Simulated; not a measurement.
Molecular dynamics of BSiH3BrF (part 1 of 2)

System: BSiH3BrF.
Method: RKS BLYP/6-31G*.

The geometry comes from this level: PBE0-D4/def2-TZVP. Figures and captions count atoms from 1; the log counts them from 0 in places.

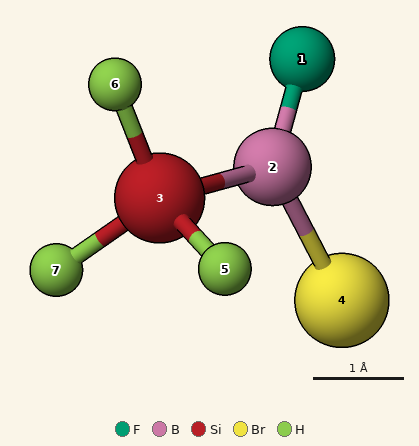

Fig. 1: The input geometry (ball-and-stick view, seen at a tilt; atoms are numbered from 1 in the order of the input). Bond lengths as drawn: B–Br 1.92 Å, B–F 1.31 Å, B–Si 2.03 Å and H–Si 1.49 Å.

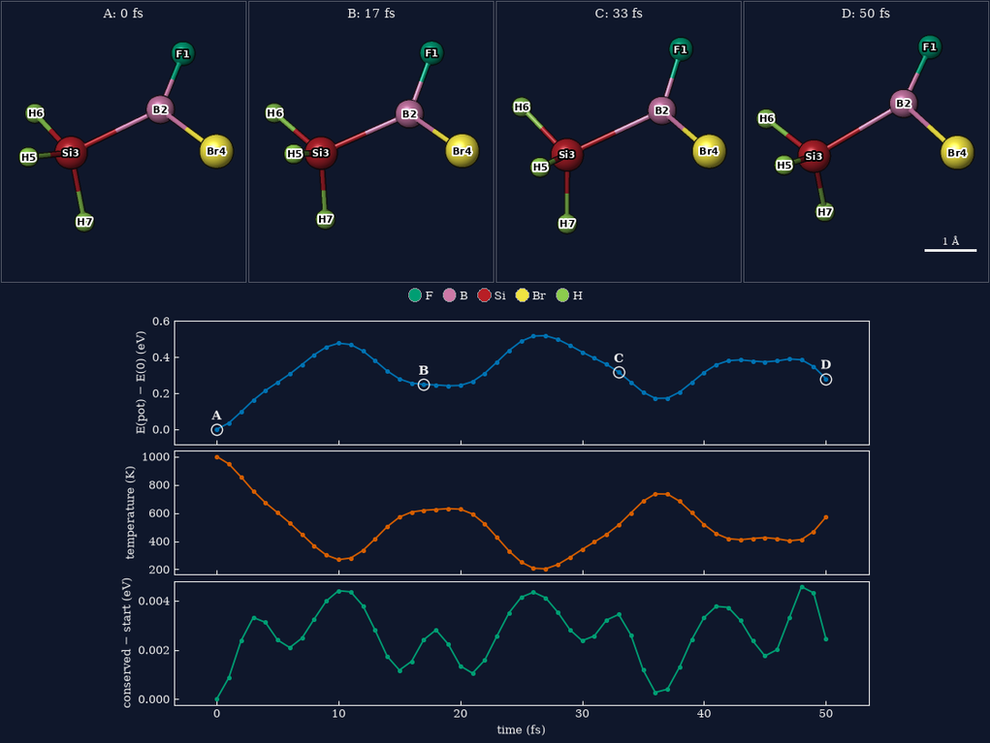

Fig. 2: Frames of the molecular dynamics (ball-and-stick, seen at a tilt) above the curves, on which the letters mark them. The trajectory kept here has 51 frames over 50 fs. The temperature starts at 1000 K, ranges from 204 to 1000 K and averages 455 K over the second half. The potential energy ends 0.281 eV above its first value. The conserved quantity stays within 0.0046 eV. After an unweighted best fit of the last frame on the first, the root-mean-square displacement is 0.21 Å.

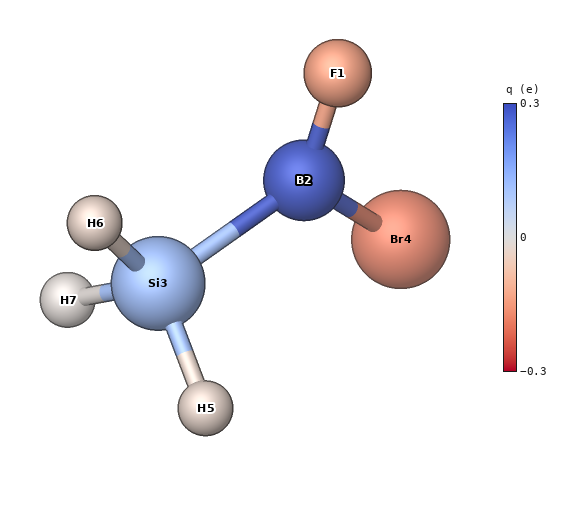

Fig. 3: Mulliken charges, as the colour of each atom (ball-and-stick view, seen at a tilt; atoms are numbered from 1 in the order of the input). By element: F −0.14, B +0.28, Si +0.11, Br −0.19 and H −0.03 to −0.01 e.

The input that produced these results follows, with the program's output.

The input:
```yaml
crystal:
  periodic: [false, false, false]
  atoms:
    - {symbol: F, position_ang: [-1.494012, -1.156519, 1.131463]}
    - {symbol: B, position_ang: [-0.779644, -0.823922, 0.081220]}
    - {symbol: Si, position_ang: [0.597407, 0.663392, 0.084863]}
    - {symbol: Br, position_ang: [-1.087219, -1.827385, -1.529782]}
    - {symbol: H, position_ang: [0.210518, 1.667499, -0.940925]}
    - {symbol: H, position_ang: [0.697666, 1.322285, 1.413151]}
    - {symbol: H, position_ang: [1.916584, 0.086750, -0.285692]}
basis:
  gaussian: {orbitals: "6-31G*"}
hamiltonian: {xc: {name: BLYP}}
md: {timestep: 1 fs, n_steps: 50, ensemble: nve, temperature: 1000, initial_velocities: maxwell_boltzmann, seed: 811}
```

Launch command:
```bash
dft run in.yaml --threads 2 --pin off --events-out ev --progress --plain --max-ram 4352MiB
```

What the program printed:
```
Functional definition: BLYP
  name "BLYP"
  cite "Becke, Phys. Rev. A 38, 3098 (1988) doi:10.1103/PhysRevA.38.3098"
  cite "Lee, Yang & Parr, Phys. Rev. B 37, 785 (1988) doi:10.1103/PhysRevB.37.785"
  parameter beta = 0.0042
  parameter a = 0.04918
  parameter b = 0.132
  parameter c = 0.2533
  parameter d = 0.349
  exchange = b88_x(beta = beta)
  correlation = lyp_c(a = a, b = b, c = c, d = d)
961 factors; their error is unknown
mean field evaluation 1: about -81357.6264 eV, gradient 2.7e1 eV
mean field evaluation 2: about -81355.4349 eV, gradient 4.8e1 eV
mean field evaluation 4: about -81359.0839 eV, gradient 1.7e0 eV
mean field evaluation 8: about -81359.0316 eV, gradient 1.6e-1 eV
mean field evaluation 16: about -81359.0316 eV, gradient 9.0e-6 eV
mean field -81359.03160095 eV, -2989.8892642026 hartree, gradient 9.0e-6 eV, S^2 0.000000; 0 other end points of the search recorded, 0 dependent functions left out
the calculation of the forces begins
reference -81359.03191777 eV, -2989.8892758454 hartree; 33, 33 occupied and 57, 57 virtual orbitals, 961 factors
md step     0: t =     0.00 fs  T =  1000.0 K  F+E_penalty+E_count = -81359.03160095 eV  E_kin = 0.646300 eV  conserved = -81358.38530095 eV  (26 SCF iters)
these checks for a lower state are left out or cut short: starts, cluster_reference, orbital_swaps, neighbouring_geometries, increment
961 factors; their error is unknown
mean field -81358.99659449 eV, -2989.8879777389 hartree, gradient 1.9e-5 eV, S^2 0.000000; 0 other end points of the search recorded, 0 dependent functions left out
the calculation of the forces begins
reference -81358.99691160 eV, -2989.8879893925 hartree; 33, 33 occupied and 57, 57 virtual orbitals, 961 factors
md step     1: t =     1.00 fs  T =   947.2 K  F+E_penalty+E_count = -81358.99659449 eV  E_kin = 0.612166 eV  conserved = -81358.38442806 eV  (29 SCF iters)
[... from here on the SCF iterations and repeated set-up lines of each step are left out, up to the last step ...]
md step     2: t =     2.00 fs  T =   854.9 K  F+E_penalty+E_count = -81358.93542232 eV  E_kin = 0.552490 eV  conserved = -81358.38293214 eV  (29 SCF iters)
md step     3: t =     3.00 fs  T =   756.0 K  F+E_penalty+E_count = -81358.87061289 eV  E_kin = 0.488627 eV  conserved = -81358.38198540 eV  (29 SCF iters)
md step     4: t =     4.00 fs  T =   672.4 K  F+E_penalty+E_count = -81358.81672163 eV  E_kin = 0.434541 eV  conserved = -81358.38218112 eV  (29 SCF iters)
md step     5: t =     5.00 fs  T =   601.6 K  F+E_penalty+E_count = -81358.77171658 eV  E_kin = 0.388817 eV  conserved = -81358.38289909 eV  (29 SCF iters)
md step     6: t =     6.00 fs  T =   529.4 K  F+E_penalty+E_count = -81358.72534727 eV  E_kin = 0.342139 eV  conserved = -81358.38320837 eV  (29 SCF iters)
md step     7: t =     7.00 fs  T =   448.5 K  F+E_penalty+E_count = -81358.67266113 eV  E_kin = 0.289839 eV  conserved = -81358.38282241 eV  (29 SCF iters)
md step     8: t =     8.00 fs  T =   366.6 K  F+E_penalty+E_count = -81358.61896741 eV  E_kin = 0.236918 eV  conserved = -81358.38204923 eV  (29 SCF iters)
md step     9: t =     9.00 fs  T =   301.0 K  F+E_penalty+E_count = -81358.57583982 eV  E_kin = 0.194528 eV  conserved = -81358.38131141 eV  (30 SCF iters)
md step    10: t =    10.00 fs  T =   268.9 K  F+E_penalty+E_count = -81358.55470102 eV  E_kin = 0.173807 eV  conserved = -81358.38089354 eV  (29 SCF iters)
md step    11: t =    11.00 fs  T =   280.3 K  F+E_penalty+E_count = -81358.56212342 eV  E_kin = 0.181184 eV  conserved = -81358.38093960 eV  (29 SCF iters)
md step    12: t =    12.00 fs  T =   333.9 K  F+E_penalty+E_count = -81358.59730983 eV  E_kin = 0.215807 eV  conserved = -81358.38150310 eV  (29 SCF iters)
md step    13: t =    13.00 fs  T =   415.9 K  F+E_penalty+E_count = -81358.65128549 eV  E_kin = 0.268788 eV  conserved = -81358.38249723 eV  (29 SCF iters)
md step    14: t =    14.00 fs  T =   502.9 K  F+E_penalty+E_count = -81358.70856597 eV  E_kin = 0.324998 eV  conserved = -81358.38356842 eV  (29 SCF iters)
md step    15: t =    15.00 fs  T =   570.5 K  F+E_penalty+E_count = -81358.75286657 eV  E_kin = 0.368741 eV  conserved = -81358.38412570 eV  (29 SCF iters)
md step    16: t =    16.00 fs  T =   606.7 K  F+E_penalty+E_count = -81358.77590900 eV  E_kin = 0.392142 eV  conserved = -81358.38376732 eV  (29 SCF iters)
md step    17: t =    17.00 fs  T =   618.8 K  F+E_penalty+E_count = -81358.78279016 eV  E_kin = 0.399906 eV  conserved = -81358.38288403 eV  (27 SCF iters)
md step    18: t =    18.00 fs  T =   624.2 K  F+E_penalty+E_count = -81358.78592126 eV  E_kin = 0.403431 eV  conserved = -81358.38249061 eV  (29 SCF iters)
md step    19: t =    19.00 fs  T =   630.7 K  F+E_penalty+E_count = -81358.79069314 eV  E_kin = 0.407628 eV  conserved = -81358.38306540 eV  (29 SCF iters)
md step    20: t =    20.00 fs  T =   626.4 K  F+E_penalty+E_count = -81358.78882281 eV  E_kin = 0.404868 eV  conserved = -81358.38395454 eV  (29 SCF iters)
md step    21: t =    21.00 fs  T =   592.7 K  F+E_penalty+E_count = -81358.76733112 eV  E_kin = 0.383081 eV  conserved = -81358.38424999 eV  (29 SCF iters)
md step    22: t =    22.00 fs  T =   522.8 K  F+E_penalty+E_count = -81358.72157632 eV  E_kin = 0.337856 eV  conserved = -81358.38371984 eV  (29 SCF iters)
md step    23: t =    23.00 fs  T =   427.7 K  F+E_penalty+E_count = -81358.65918881 eV  E_kin = 0.276447 eV  conserved = -81358.38274138 eV  (30 SCF iters)
md step    24: t =    24.00 fs  T =   329.8 K  F+E_penalty+E_count = -81358.59495379 eV  E_kin = 0.213164 eV  conserved = -81358.38178987 eV  (30 SCF iters)
md step    25: t =    25.00 fs  T =   251.4 K  F+E_penalty+E_count = -81358.54363735 eV  E_kin = 0.162479 eV  conserved = -81358.38115882 eV  (30 SCF iters)
md step    26: t =    26.00 fs  T =   207.7 K  F+E_penalty+E_count = -81358.51520944 eV  E_kin = 0.134254 eV  conserved = -81358.38095529 eV  (30 SCF iters)
md step    27: t =    27.00 fs  T =   203.8 K  F+E_penalty+E_count = -81358.51291690 eV  E_kin = 0.131734 eV  conserved = -81358.38118321 eV  (29 SCF iters)
md step    28: t =    28.00 fs  T =   234.3 K  F+E_penalty+E_count = -81358.53318925 eV  E_kin = 0.151422 eV  conserved = -81358.38176756 eV  (30 SCF iters)
md step    29: t =    29.00 fs  T =   285.6 K  F+E_penalty+E_count = -81358.56705650 eV  E_kin = 0.184572 eV  conserved = -81358.38248498 eV  (30 SCF iters)
md step    30: t =    30.00 fs  T =   341.9 K  F+E_penalty+E_count = -81358.60389912 eV  E_kin = 0.220971 eV  conserved = -81358.38292794 eV  (30 SCF iters)
md step    31: t =    31.00 fs  T =   394.4 K  F+E_penalty+E_count = -81358.63763543 eV  E_kin = 0.254904 eV  conserved = -81358.38273191 eV  (30 SCF iters)
md step    32: t =    32.00 fs  T =   447.9 K  F+E_penalty+E_count = -81358.67158731 eV  E_kin = 0.289501 eV  conserved = -81358.38208662 eV  (30 SCF iters)
md step    33: t =    33.00 fs  T =   515.5 K  F+E_penalty+E_count = -81358.71501927 eV  E_kin = 0.333161 eV  conserved = -81358.38185873 eV  (30 SCF iters)
md step    34: t =    34.00 fs  T =   600.3 K  F+E_penalty+E_count = -81358.77065294 eV  E_kin = 0.387958 eV  conserved = -81358.38269475 eV  (28 SCF iters)
md step    35: t =    35.00 fs  T =   683.6 K  F+E_penalty+E_count = -81358.82592942 eV  E_kin = 0.441815 eV  conserved = -81358.38411421 eV  (29 SCF iters)
md step    36: t =    36.00 fs  T =   734.8 K  F+E_penalty+E_count = -81358.85996216 eV  E_kin = 0.474931 eV  conserved = -81358.38503101 eV  (27 SCF iters)
md step    37: t =    37.00 fs  T =   733.7 K  F+E_penalty+E_count = -81358.85907960 eV  E_kin = 0.474178 eV  conserved = -81358.38490167 eV  (28 SCF iters)
md step    38: t =    38.00 fs  T =   682.5 K  F+E_penalty+E_count = -81358.82509652 eV  E_kin = 0.441102 eV  conserved = -81358.38399439 eV  (29 SCF iters)
md step    39: t =    39.00 fs  T =   601.9 K  F+E_penalty+E_count = -81358.77186676 eV  E_kin = 0.388988 eV  conserved = -81358.38287883 eV  (29 SCF iters)
md step    40: t =    40.00 fs  T =   518.1 K  F+E_penalty+E_count = -81358.71684050 eV  E_kin = 0.334853 eV  conserved = -81358.38198757 eV  (29 SCF iters)
md step    41: t =    41.00 fs  T =   452.8 K  F+E_penalty+E_count = -81358.67418163 eV  E_kin = 0.292652 eV  conserved = -81358.38152986 eV  (29 SCF iters)
md step    42: t =    42.00 fs  T =   417.2 K  F+E_penalty+E_count = -81358.65119419 eV  E_kin = 0.269619 eV  conserved = -81358.38157473 eV  (29 SCF iters)
md step    43: t =    43.00 fs  T =   410.0 K  F+E_penalty+E_count = -81358.64710275 eV  E_kin = 0.264997 eV  conserved = -81358.38210534 eV  (29 SCF iters)
md step    44: t =    44.00 fs  T =   418.8 K  F+E_penalty+E_count = -81358.65357934 eV  E_kin = 0.270649 eV  conserved = -81358.38293033 eV  (29 SCF iters)
md step    45: t =    45.00 fs  T =   425.0 K  F+E_penalty+E_count = -81358.65824707 eV  E_kin = 0.274698 eV  conserved = -81358.38354935 eV  (29 SCF iters)
md step    46: t =    46.00 fs  T =   416.8 K  F+E_penalty+E_count = -81358.65268550 eV  E_kin = 0.269394 eV  conserved = -81358.38329180 eV  (29 SCF iters)
md step    47: t =    47.00 fs  T =   402.4 K  F+E_penalty+E_count = -81358.64209372 eV  E_kin = 0.260091 eV  conserved = -81358.38200313 eV  (29 SCF iters)
md step    48: t =    48.00 fs  T =   411.0 K  F+E_penalty+E_count = -81358.64635627 eV  E_kin = 0.265625 eV  conserved = -81358.38073109 eV  (29 SCF iters)
md step    49: t =    49.00 fs  T =   468.8 K  F+E_penalty+E_count = -81358.68399587 eV  E_kin = 0.303012 eV  conserved = -81358.38098407 eV  (30 SCF iters)
these checks for a lower state are left out or cut short: starts, cluster_reference, orbital_swaps, neighbouring_geometries, increment
961 factors; their error is unknown
mean field -81358.75088275 eV, -2989.8789479989 hartree, gradient 2.1e-5 eV, S^2 0.000000; 0 other end points of the search recorded, 0 dependent functions left out
the calculation of the forces begins
reference -81358.75119772 eV, -2989.8789595740 hartree; 33, 33 occupied and 57, 57 virtual orbitals, 961 factors
961 factors; their error is unknown
mean field evaluation 416: about -81358.7509 eV, gradient 2.3e-4 eV
mean field -81358.75088275 eV, -2989.8789479989 hartree, gradient 2.1e-5 eV, S^2 0.000000; 1 other end points of the search recorded, 0 dependent functions left out
the calculation of the forces begins
reference -81358.75119772 eV, -2989.8789595740 hartree; 33, 33 occupied and 57, 57 virtual orbitals, 961 factors
md step    50: t =    50.00 fs  T =   569.5 K  F+E_penalty+E_count = -81358.75088275 eV  E_kin = 0.368050 eV  conserved = -81358.38283258 eV  (27 SCF iters)
Total energy: -81358.75119772 eV, -2989.8789595740 hartree
Atom 0 at    -1.583388    -1.231746     1.252614 Å, force     0.379716     0.223922    -0.273260 eV/Å
Atom 1 at    -0.815713    -0.839351     0.244409 Å, force     0.095660    -0.182311    -0.885945 eV/Å
Atom 2 at     0.618954     0.647749    -0.004607 Å, force    -1.519657    -0.010872     0.317460 eV/Å
Atom 3 at    -1.068343    -1.801940    -1.547114 Å, force    -0.070367     0.140223     0.733083 eV/Å
Atom 4 at     0.158754     1.419849    -1.222428 Å, force     0.485192    -0.254067     0.132612 eV/Å
Atom 5 at     0.690269     1.559171     1.130781 Å, force    -0.292846     0.667163     0.594835 eV/Å
Atom 6 at     1.950443     0.099644     0.111436 Å, force     0.922302    -0.584058    -0.618785 eV/Å
Dipole moment:     0.129609     0.169697     0.143420 e Å
```

Trajectory as extended XYZ (Å, eV, eV/Å), 28 of the 51 frames kept, from step=0 to step=50:
```
7
Properties=species:S:1:pos:R:3:forces:R:3 step=0 time_fs=0.0 energy=-81359.03160 temperature=1000.0
F    -1.4940   -1.1565    1.1315   -0.4085  -0.1645   0.6624
B    -0.7796   -0.8239    0.0812    0.3752   0.3857  -0.0457
Si    0.5974    0.6634    0.0849   -0.0690  -0.0622   0.0291
Br   -1.0872   -1.8274   -1.5298   -0.1274  -0.4061  -0.6443
H     0.2105    1.6675   -0.9409   -0.0063   0.1594  -0.1214
H     0.6977    1.3223    1.4132    0.0422   0.1138   0.1647
H     1.9166    0.0867   -0.2857    0.1939  -0.0260  -0.0447
7
Properties=species:S:1:pos:R:3:forces:R:3 step=2 time_fs=2.0 energy=-81358.93542 temperature=854.9
F    -1.4946   -1.1567    1.1160   -0.7506  -0.3052   1.2412
B    -0.7635   -0.8294    0.0933    0.5118   0.3291  -0.5353
Si    0.5916    0.6538    0.0786   -0.6640   0.2836  -0.2933
Br   -1.0865   -1.8231   -1.5260   -0.0816  -0.4044  -0.6840
H     0.1107    1.6293   -0.9629    0.2649  -0.0320   0.0584
H     0.7500    1.3190    1.3624   -0.1402   0.4732   0.7335
H     1.9104    0.1172   -0.1751    0.8597  -0.3442  -0.5204
7
Properties=species:S:1:pos:R:3:forces:R:3 step=4 time_fs=4.0 energy=-81358.81672 temperature=672.4
F    -1.4967   -1.1574    1.1030   -0.9444  -0.3671   1.5968
B    -0.7455   -0.8336    0.1035    0.4763   0.1602  -0.8152
Si    0.5850    0.6446    0.0719   -0.4523   0.5791  -0.2611
Br   -1.0859   -1.8190   -1.5225   -0.0270  -0.3905  -0.7087
H     0.0210    1.5901   -0.9826    0.5319  -0.1670   0.2134
H     0.7970    1.3330    1.3383   -0.3534   0.5411   0.7328
H     1.9351    0.1353   -0.0839    0.7688  -0.3557  -0.7581
7
Properties=species:S:1:pos:R:3:forces:R:3 step=6 time_fs=6.0 energy=-81358.72535 temperature=529.4
F    -1.5007   -1.1589    1.0931   -0.9145  -0.3306   1.6541
B    -0.7260   -0.8374    0.1109    0.1978  -0.1284  -0.8052
Si    0.5778    0.6361    0.0649    0.5819   0.8307   0.2972
Br   -1.0853   -1.8151   -1.5194    0.0313  -0.3753  -0.7268
H    -0.0487    1.5449   -0.9946    0.6922  -0.1514   0.2261
H     0.8303    1.3669    1.3409   -0.5824   0.2695   0.1947
H     1.9876    0.1404   -0.0213   -0.0063  -0.1145  -0.8403
```

The run behind this (7 atoms in its input) took 38 s on 2 threads of Intel Xeon 6975P-C. The host was shared with other jobs. The program was a development build.
